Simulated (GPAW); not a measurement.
# K: how losses change with momentum transfer

K, cubic, space group Im3̄m (No. 229), with a = 5.225 Å. GPAW computed the loss function with PBE in the random-phase approximation, with local fields, on 16 × 16 × 16 k-points and with Lorentzian lines of 0.40 eV full width. Each curve belongs to one momentum that the fast electron hands over, and is widened by a Gaussian of 0.8 eV, much as a spectrometer would do.

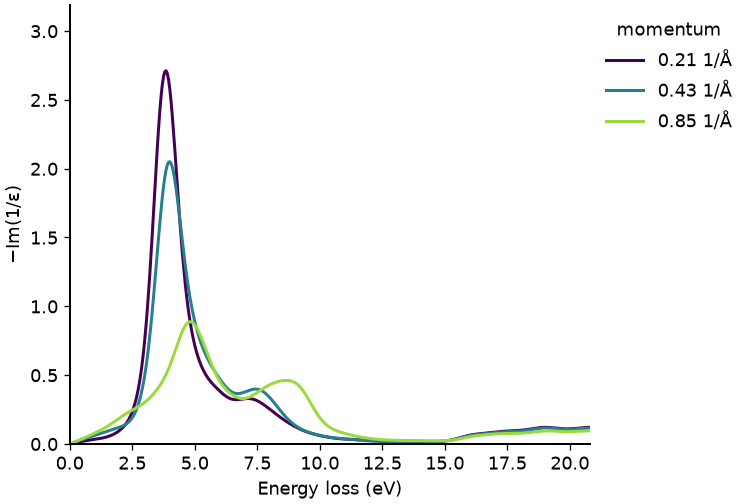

```
momentum (1/Å)  highest point (eV)  its height
          0.21                 3.9        2.71
          0.43                 4.0        2.05
          0.85                 4.8        0.89
```

The highest point moves up with momentum, from 3.9 to 4.8 eV. Its height falls with each step. The momentum points along a face diagonal of the cube.

Wall times in the study that this comes from, which may hold more runs than are used here (GPAW, PBE, K, 1 atom, cutoff 500 eV), all on 1 thread of Arm Neoverse V1, shared host:

| run | k-mesh | local-field cutoff | wall time |
| --- | --- | --- | --- |
| SCF | 6×6×6 | – | 4.6 s |
| states at fixed density | 16×16×16 | – | 4.3 min |
| loss spectrum | 16×16×16 | 30 eV | 3.4 min |

Each time is that of one step. Some steps read the files of earlier runs, which need not all be listed here.
